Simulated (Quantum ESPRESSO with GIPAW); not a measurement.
# Chemical-shift anisotropy of ¹⁹F in OF₂

OF₂, orthorhombic, space group Pnma (No. 62). Shieldings were computed by the GIPAW method with PBEsol in Quantum ESPRESSO, after the atoms had been relaxed in the given cell. The plot shows what one of the F sites, F(2), would give in a powder that doesn't spin, from the shielding tensor alone; couplings to other nuclei are left out, and 12 ppm of broadening is added. No reference line is used, so all values count from the isotropic shift.

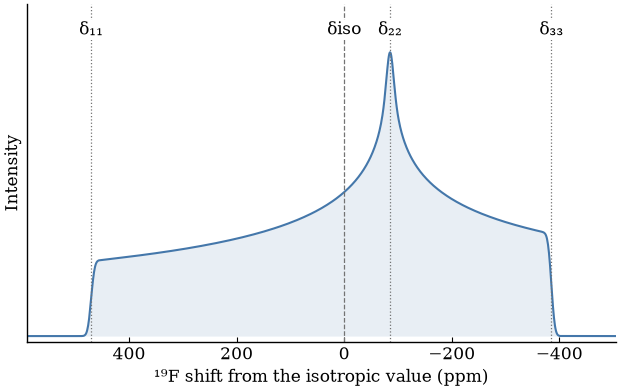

## Questions

1. At which shifts do the tensor's principal values lie?
2. Where would the line stand under fast magic-angle spinning?
3. How large is the span?

## Answers

1. 470.5, −85.2 and −385.2 ppm: the two ends and the peak between them.
2. At zero, their mean.
3. 855.7 ppm.

F(2) has one O at 1.41 Å. Whether OF₂ takes this structure at room conditions isn't tested here.

Measured cost of this study's runs, whether or not they are used above (PBEsol, OF2, 12 atoms, k-mesh 3×9×5, cutoff 55 Ry), all on 4 MPI ranks of Arm Neoverse V1, shared host:

| program | run | wall time |
| --- | --- | --- |
| Quantum ESPRESSO's pw.x | SCF | 4.1 min |
| Quantum ESPRESSO's gipaw.x | NMR shieldings | 30 min |

Each time is that of one step. Some steps read the files of earlier runs, which need not all be listed here.

[This study's Quantum ESPRESSO runs used a patched development version (8.0dev).]
